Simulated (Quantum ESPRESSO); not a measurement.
# CaMg₂Bi₂: crystal structure

CaMg₂Bi₂, trigonal, space group P3̄m1 (No. 164); a = 4.678 Å and c = 7.487 Å. This is the relaxed structure, by LDA in Quantum ESPRESSO.

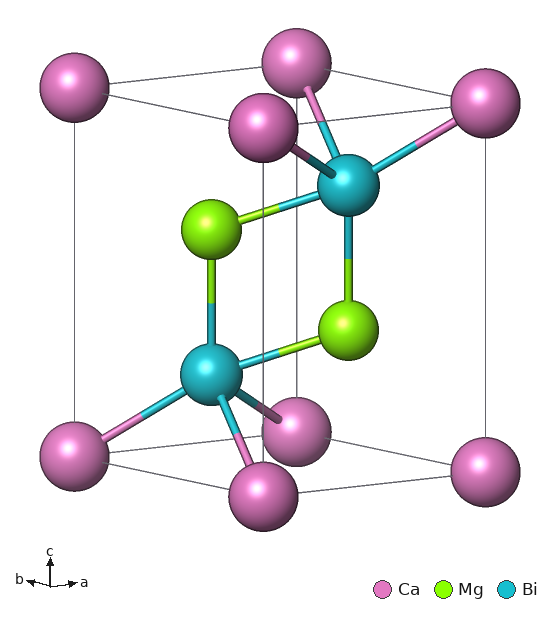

The frame is the conventional cell.

Each Ca has six Bi neighbours, 3.23 Å away, at the corners of an octahedron. Around each Mg lie four Bi, at the corners of a tetrahedron, 2.88–2.94 Å away. Around each Bi lie four Mg and three Ca, four at 2.88–2.94 Å and three at 3.23 Å.

The conventional cell holds 1 formula unit in 141.9 Å³, which makes a density of 5.93 g/cm³.

Measured cost: 9.1 min on 4 MPI ranks of Arm Neoverse V2, shared host (Quantum ESPRESSO's pw.x, cell relaxation, LDA, CaMg2Bi2, 5 atoms, k-mesh 6×6×4, cutoff 1142.9 eV).

[This study's Quantum ESPRESSO runs used version 7.5.]
